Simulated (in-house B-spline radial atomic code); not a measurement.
System: the Pt¹⁴⁺ ion, configuration [Kr] 4d10 4f14 5s2 5p2 (open shells shared over both j by 2j + 1). The calculation used an in-house B-spline radial code at this level: Dirac-Hartree-Fock, average of configuration, Fermi nucleus, basis-set limit. One electron is taken from each of the shells shown in turn, and the ion is relaxed; bars are coloured by l. Wanted, and plotted below: the relaxation energy, Koopmans' value −ε less the difference of self-consistent energies.

Among the shells shown the largest bar is that of 1s. 1s: −ε = 79.20 keV, relaxed 79.11 keV, relaxation 83.5 eV; 2s: −ε = 14.29 keV, relaxed 14.24 keV, relaxation 47.2 eV; 3s: −ε = 3636 eV, relaxed 3612 eV, relaxation 23.8 eV; 3d3/2: −ε = 2531 eV, relaxed 2505 eV, relaxation 25.9 eV; 3d5/2: −ε = 2448 eV, relaxed 2423 eV, relaxation 25.2 eV; 4s: −ε = 1032 eV, relaxed 1026 eV, relaxation 6.83 eV; 4d3/2: −ε = 631.0 eV, relaxed 625.4 eV, relaxation 5.68 eV; 4d5/2: −ε = 613.4 eV, relaxed 608.0 eV, relaxation 5.36 eV.

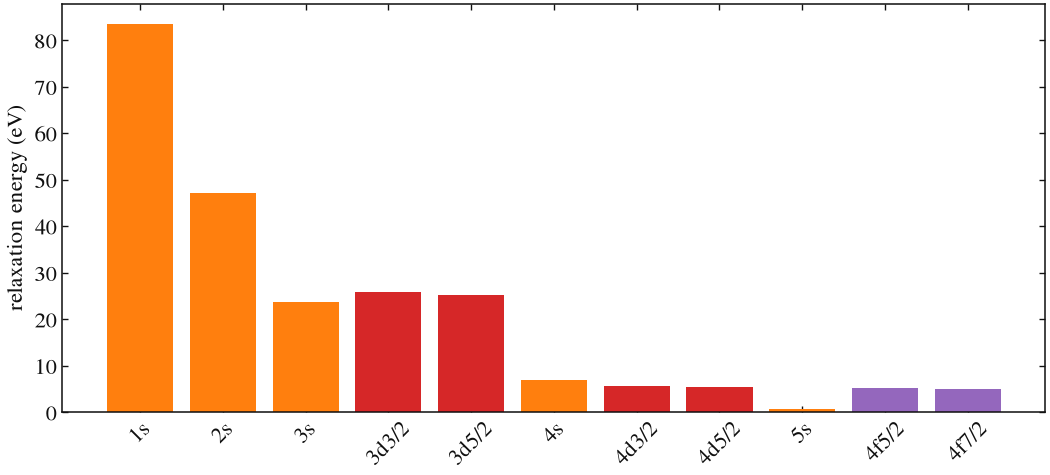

Run times: 12 timed runs behind this took 0.97 to 1.2 s of wall time each (median 1 s), on one thread (processor not recorded).
